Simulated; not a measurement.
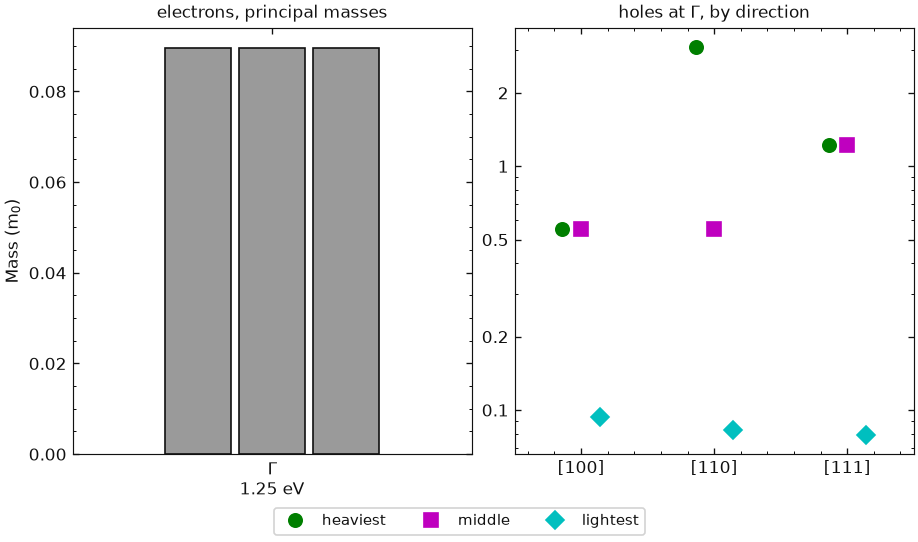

Effective masses at the band extrema of zincblende ZnSe, space group F-43m, 2 atoms in the primitive cell, in a cell relaxed beforehand (cubic a = 5.568 Å), in units of the free-electron mass, from finite differences of the levels. Left, the three principal masses of each conduction valley, with its energy above the valence top; right, the masses of the bands that meet at the valence top.

Method: LDA, all-electron LAPW, no spin polarisation, no spin-orbit coupling, 8×8×8 k mesh.

**What are the masses of the lowest valley?**

It lies at Γ, 1.25 eV above the valence top, and is isotropic with m* = 0.0896.

**How do the hole masses depend on direction?**

Along [100] 0.551, 0.551 and 0.094; along [110] 3.08, 0.551 and 0.0824; along [111] 1.22, 1.22 and 0.0792.

Spin-orbit coupling is left out, which matters for Se. LDA, GGA and most meta-GGA functionals understate gaps. Without spin-orbit coupling the bands that meet at the top aren't the heavy and light holes of experiment. An understated gap makes light masses too light.

A run of the calculation behind this (2 atoms in its input) took 17 s on one thread of Arm Neoverse V1, with a peak memory of 0.27 GiB. The command was `dft run input.yaml --threads 1 --pin off --max-ram 3072MiB --backend cpu --events-out ev --progress --plain --runs-dir out`. The host was shared, and the program was a development build.
